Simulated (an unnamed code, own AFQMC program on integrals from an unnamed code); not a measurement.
# SiGeS (triplet): quantum Monte Carlo beside coupled cluster at angle Ge1–Si2–S3 = 86.8°, cc-pVDZ, part 2 of 2

unnamed code, Gaussian basis, and an in-house AFQMC program on its integrals; all values are calculated; cc-pVDZ, frozen cores. The steps go on from the part before.

## 10. Phaseless AFQMC, CISD trial on ROHF

It reads the integrals that the CCSD(T) run on this determinant wrote.

Command:

```console
$ afqmc ham --method phaseless --trial cisd --walkers 60 --populations 1 --least-time 40 --time-step 0.005 --steps-per-block 50 --equilibration-blocks 28 --max-blocks 300 --target-error 0.00045 --factor-cut 1e-05 --start spin_pure --seed 7360 --release-times 0.24,0.51,0.99,1.62,2.4 --release-step 0.03 --release-every 4 --taylor-order 6
```

Log:

```text
orbitals 39  electrons 8 6  factors 312 of 706
reference energy -2761.76447438 Eh
CCSD correlation -0.30163105 Eh in 17 cycles, weight of the determinant in the CISD state 0.7966
energy of the start -2762.066101 Eh
 block  time / (1/Eh)  mean weight  energy / Eh
     1     0.250  0.9975  -2762.058358
     2     0.500  0.9995  -2762.059229
     3     0.750  0.9997  -2762.063199
     4     1.000  1.0003  -2762.065615
     5     1.250  1.0002  -2762.065812
     6     1.500  0.9993  -2762.070634
     7     1.750  1.0002  -2762.070597
     8     2.000  1.0030  -2762.075535
     9     2.250  1.0011  -2762.081498
    10     2.500  0.9996  -2762.083798
    17     4.250  0.9992  -2762.084472
    25     6.250  0.9990  -2762.073253
    33     8.250  0.9995  -2762.077374
    41    10.250  0.9997  -2762.082813
    49    12.250  0.9997  -2762.071780
    57    14.250  1.0002  -2762.090451
    65    16.250  0.9995  -2762.081766
    73    18.250  1.0009  -2762.078160
    81    20.250  1.0014  -2762.073391
    89    22.250  1.0022  -2762.075931
    97    24.250  0.9995  -2762.076355
   105    26.250  1.0008  -2762.086536
   113    28.250  1.0006  -2762.078973
   121    30.250  1.0014  -2762.081417
   129    32.250  1.0005  -2762.080728
   137    34.250  1.0000  -2762.100162
   145    36.250  1.0007  -2762.079611
   153    38.250  0.9985  -2762.090055
   161    40.250  0.9997  -2762.076617
   169    42.250  1.0025  -2762.082280
   177    44.250  1.0005  -2762.085853
   185    46.250  1.0014  -2762.083643
   193    48.250  1.0019  -2762.084261
   201    50.250  1.0016  -2762.083124
   209    52.250  0.9996  -2762.078709
   217    54.250  0.9983  -2762.084213
   225    56.250  0.9979  -2762.077003
   233    58.250  1.0007  -2762.087457
   241    60.250  0.9991  -2762.082941
   249    62.250  0.9993  -2762.078581
   257    64.250  0.9997  -2762.095170
   265    66.250  1.0007  -2762.082941
   273    68.250  0.9997  -2762.088659
   281    70.250  0.9980  -2762.084458
   289    72.250  1.0004  -2762.085615
   297    74.250  1.0009  -2762.084444
   305    76.250  0.9994  -2762.072278
   313    78.250  0.9990  -2762.077783
   321    80.250  0.9978  -2762.094593
blocks merged  error / Eh  count
     1  0.000399  300
     2  0.000493  150
     4  0.000583  75
     8  0.000651  37
    16  0.000784  18
    32  0.000806  9
released: time / (1/Eh)  energy / Eh  error  mean overlap
  0.24  -2762.082342  0.000894  1.0027
  0.51  -2762.083366  0.000969  1.0036
  0.99  -2762.084091  0.000859  1.0033
  1.62  -2762.084079  0.000907  1.0125
  2.40  -2762.082025  0.001425  1.0536
energy -2762.083088 +/- 0.000784 Eh
```

Hardware: 1 thread of AMD EPYC 9R45 (Zen 5), shared host.

Energy -75160.1097 ± 0.0213 eV. Caveats: constraint bias not in the error; error above the target.

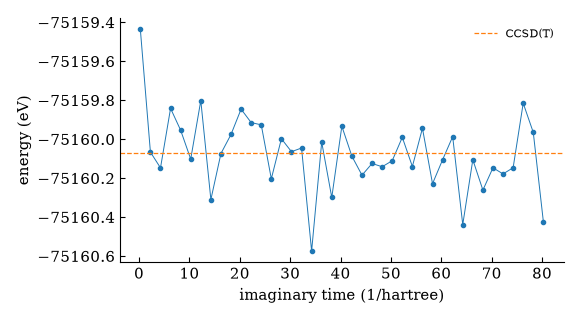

Block energies along the walk.

## 11. CCSD(T) on UHF

Input file in.yaml:

```yaml
crystal:
  periodic: [false, false, false]
  atoms:
    - {symbol: Ge, position_ang: [0.421730, 0.000000, 1.040887]}
    - {symbol: Si, position_ang: [-1.258765, 0.000000, -0.548278]}
    - {symbol: S, position_ang: [0.147157, 0.000000, -1.877792]}
basis:
  gaussian: {orbitals: cc-pVDZ}
magnetization: {spin_polarized: true, initial_magnetization: 2}
correlation: {method: ccsd_t, electrons: outside_noble_gas, hamiltonian_folder: ham}
```

Command:

```console
$ dft run in.yaml --threads 1 --pin off --events-out ev --progress --plain --max-ram 1382MiB
```

Log (excerpt; [...] marks lines left out):

```text
Functional definition: HF
  name "HF"
  cite "Fock, Z. Phys. 61, 126 (1930) doi:10.1007/BF01340294"
  parent pbe
[...]
706 factors; integrals over basis functions are off by at most 9.3e-4 eV
[...]
mean field -75151.69861853 eV, -2761.7739845801 hartree, gradient 1.7e-6 eV, S^2 2.095019; 7 other end points of the search recorded, 0 dependent functions left out
determinant -75151.69861853 eV, -2761.7739845801 hartree, with singles and doubles -75159.65545730 eV, -2762.0663930116 hartree
determinant -75150.59678728 eV, -2761.7334930285 hartree, with singles and doubles -75158.56382036 eV, -2762.0262760940 hartree
24 core orbitals not correlated: weight in the atoms' cores, before any rotation towards them, 1.000 or more for the frozen orbitals, at most 0.000 for the correlated occupied ones
reference -75151.69861853 eV, -2761.7739845801 hartree; 8, 6 occupied and 31, 33 virtual orbitals, 706 factors
second order -7.00021228 eV of doubles, -0.00000000 eV of singles
cycle   1  -7.95775912 eV  change   -9.2e-4 eV  update   3.9e-3
[...]
cycle  10  -7.96181259 eV  change   -4.2e-6 eV  update   1.1e-5
perturbative correction -0.40720466 eV, -0.0149644954 hartree
Total energy: -75160.06763579 eV, -2762.0815402915 hartree
```

Run time: 8 s. Hardware: 1 thread of AMD EPYC 9R45 (Zen 5), shared host.

From the report: ⟨S²⟩ of the determinant 2.095 (pure triplet: 2.00); correlation -8.3690 eV; T1 0.036; largest double amplitude 0.05.

This run also writes the integrals to the folder ham.

## 12. CCSDT(Q) on UHF

in.yaml: that of step 11 with these lines changed.

```diff
@@ -9,2 +9,2 @@
 magnetization: {spin_polarized: true, initial_magnetization: 2}
-correlation: {method: ccsd_t, electrons: outside_noble_gas, hamiltonian_folder: ham}
+correlation: {method: ccsdt_q, electrons: outside_noble_gas}
```

Same command.

Log (excerpt; [...] marks lines left out):

```text
Functional definition: HF
  name "HF"
  cite "Fock, Z. Phys. 61, 126 (1930) doi:10.1007/BF01340294"
  parent pbe
[...]
1259 factors; integrals over basis functions are off by at most 1.4e-7 eV
[...]
mean field -75151.69875755 eV, -2761.7739896891 hartree, gradient 2.0e-6 eV, S^2 2.095023; 5 other end points of the search recorded, 0 dependent functions left out
determinant -75151.69875755 eV, -2761.7739896891 hartree, with singles and doubles -75159.65560300 eV, -2762.0663983660 hartree
determinant -75150.59692631 eV, -2761.7334981377 hartree, with singles and doubles -75158.56397051 eV, -2762.0262816120 hartree
24 core orbitals not correlated: weight in the atoms' cores, before any rotation towards them, 1.000 or more for the frozen orbitals, at most 0.000 for the correlated occupied ones
reference -75151.69875755 eV, -2761.7739896891 hartree; 8, 6 occupied and 31, 33 virtual orbitals, 1259 factors
second order -7.00021809 eV of doubles, -0.00000000 eV of singles
cycle   1  -7.50858584 eV  change   -5.1e-1 eV  update   1.3e-1
[...]
cycle  25  -8.42405970 eV  change    2.0e-7 eV  update   1.2e-6
perturbative correction -0.04476347 eV, -0.0016450271 hartree
Total energy: -75160.16758072 eV, -2762.0852132002 hartree
```

It took 32 s on 1 thread of AMD EPYC 9R45 (Zen 5), shared host; peak memory 0.59 GiB.

From the report: ⟨S²⟩ of the determinant 2.095 (pure triplet: 2.00); correlation -8.4688 eV; T1 0.042; largest double amplitude 0.06.

## 13. Phaseless AFQMC, CISD trial on UHF

It reads the integrals that the CCSD(T) run on this determinant wrote.

Command:

```console
$ afqmc ham --method phaseless --trial cisd --walkers 60 --populations 1 --least-time 40 --time-step 0.005 --steps-per-block 50 --equilibration-blocks 28 --max-blocks 300 --target-error 0.00045 --factor-cut 1e-05 --start spin_pure --seed 7360 --release-times 0.24,0.51,0.99,1.62,2.4 --release-step 0.03 --release-every 4 --taylor-order 6
```

Log:

```text
orbitals 39  electrons 8 6  factors 312 of 706
reference energy -2761.77398458 Eh
CCSD correlation -0.29259131 Eh in 17 cycles, weight of the determinant in the CISD state 0.7985
energy of the start -2762.060474 Eh
 block  time / (1/Eh)  mean weight  energy / Eh
     1     0.250  0.9975  -2762.055914
     2     0.500  0.9996  -2762.058398
     3     0.750  0.9998  -2762.062905
     4     1.000  1.0002  -2762.065495
     5     1.250  1.0000  -2762.065820
     6     1.500  0.9992  -2762.070655
     7     1.750  1.0002  -2762.070534
     8     2.000  1.0029  -2762.075843
     9     2.250  1.0013  -2762.081635
    10     2.500  0.9996  -2762.084694
    17     4.250  0.9993  -2762.084509
    25     6.250  0.9990  -2762.074057
    33     8.250  0.9994  -2762.077600
    41    10.250  1.0001  -2762.083088
    49    12.250  0.9998  -2762.071687
    57    14.250  1.0002  -2762.083302
    65    16.250  0.9994  -2762.079233
    73    18.250  1.0011  -2762.076709
    81    20.250  1.0010  -2762.078334
    89    22.250  1.0015  -2762.077037
    97    24.250  0.9994  -2762.079485
   105    26.250  1.0010  -2762.078855
   113    28.250  1.0009  -2762.085922
   121    30.250  1.0012  -2762.083296
   129    32.250  1.0002  -2762.083265
   137    34.250  0.9997  -2762.093387
   145    36.250  1.0003  -2762.073145
   153    38.250  0.9988  -2762.081219
   161    40.250  1.0006  -2762.075011
   169    42.250  1.0016  -2762.089585
   177    44.250  0.9992  -2762.087588
   185    46.250  1.0013  -2762.081049
   193    48.250  1.0022  -2762.082118
   201    50.250  1.0021  -2762.081231
   209    52.250  0.9999  -2762.091263
   217    54.250  0.9983  -2762.099884
   225    56.250  0.9983  -2762.075533
   233    58.250  1.0005  -2762.084120
   241    60.250  1.0009  -2762.086076
   249    62.250  0.9994  -2762.083547
   257    64.250  0.9998  -2762.092943
   265    66.250  1.0003  -2762.079781
   273    68.250  0.9995  -2762.084591
   281    70.250  0.9991  -2762.078489
   289    72.250  1.0001  -2762.092053
   297    74.250  1.0019  -2762.082011
   305    76.250  0.9994  -2762.069989
   313    78.250  0.9991  -2762.080140
   321    80.250  0.9978  -2762.083662
blocks merged  error / Eh  count
     1  0.000404  300
     2  0.000514  150
     4  0.000636  75
     8  0.000764  37
    16  0.000925  18
    32  0.001104  9
released: time / (1/Eh)  energy / Eh  error  mean overlap
  0.24  -2762.083167  0.000817  0.9973
  0.51  -2762.084897  0.000829  0.9898
  0.99  -2762.085877  0.001027  0.9843
  1.62  -2762.084377  0.001046  0.9967
  2.40  -2762.082427  0.001253  1.0381
energy -2762.083656 +/- 0.000925 Eh
```

Energy -75160.1252 ± 0.0252 eV. Caveats: constraint bias not in the error; error above the target.

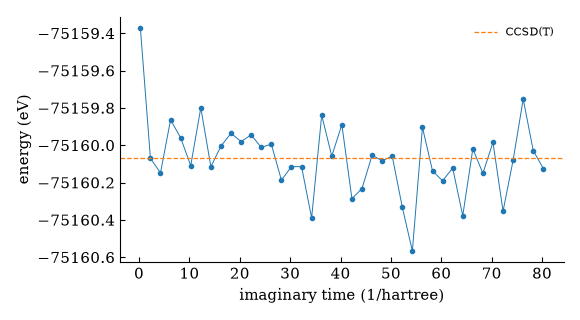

Block energies along the walk.

## 14. All levels side by side

On the ROHF determinant, counted from CCSDT(Q) (a yardstick, not exact):

```csv
level,energy (eV),from CCSDT(Q) (kcal/mol),statistical error (kcal/mol)
HF,-75151.4398,+201.00,
MP2,-75158.8065,+31.12,
CCSD,-75159.6476,+11.72,
CCSD(T),-75160.0722,+1.93,
CCSDT(Q),-75160.1559,0.00,
"Phaseless AFQMC, CISD trial, step 0.005, 60 walkers",-75160.1097,+1.06,0.49
```

On the UHF determinant, counted from CCSDT(Q) (a yardstick, not exact):

```csv
level,energy (eV),from CCSDT(Q) (kcal/mol),statistical error (kcal/mol)
HF,-75151.6986,+195.30,
MP2,-75158.6988,+33.87,
CCSD,-75159.6604,+11.70,
CCSD(T),-75160.0676,+2.30,
CCSDT(Q),-75160.1676,0.00,
"Phaseless AFQMC, CISD trial, step 0.005, 60 walkers",-75160.1252,+0.98,0.58
```

The functionals' totals stand on their own zeros and serve differences with other points: PBE -75212.299 eV; r2SCAN -75227.538 eV; PBE0 -75215.112 eV; B3LYP -75231.381 eV; wB97M-V -75225.164 eV; B2PLYP -75210.709 eV.

## 15. Results

The summary covers parts 1 to 2.

```
                                         quantity                  value
                    CCSD(T) on ROHF from CCSDT(Q)         +1.93 kcal/mol
Phaseless AFQMC, CISD trial on ROHF from CCSDT(Q)  +1.06 ± 0.49 kcal/mol
                     CCSD(T) on UHF from CCSDT(Q)         +2.30 kcal/mol
 Phaseless AFQMC, CISD trial on UHF from CCSDT(Q)  +0.98 ± 0.58 kcal/mol
```

On ROHF the phaseless walk with the CISD trial lies +1.06 kcal/mol from CCSDT(Q), within three error bars. On UHF the phaseless walk with the CISD trial lies +0.98 kcal/mol from CCSDT(Q), within three error bars. Error bars are statistical and leave out the constraint, the time step and what remains of the start.
